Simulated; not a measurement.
# LaCu seen along its three axes

LaCu, orthorhombic, space group Pnma (No. 62); a = 7.663 Å, b = 4.614 Å and c = 5.567 Å. The picture shows the structure after relaxing cell and atoms with r²SCAN.

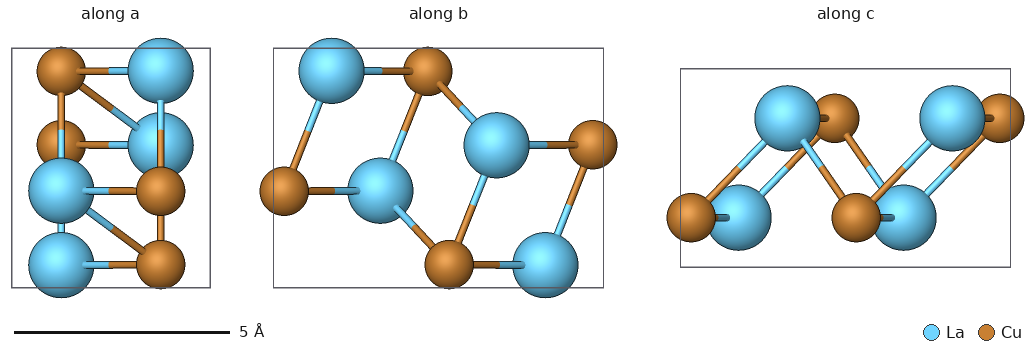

All three outlines are rectangles: b and c (4.61 by 5.57 Å) down a, a and c (7.66 by 5.57 Å) down b and a and b (7.66 by 4.61 Å) down c.

The structure is taken as given: this run doesn't tell whether it is the form that the compound takes at room conditions.

Cost of the run (cell relaxation, r2SCAN, LaCu, 8 atoms, k-mesh 5×8×7, cutoff 500 eV): 8.8 min of wall time on 1 thread of Intel Xeon 6975P-C (Granite Rapids), shared host.
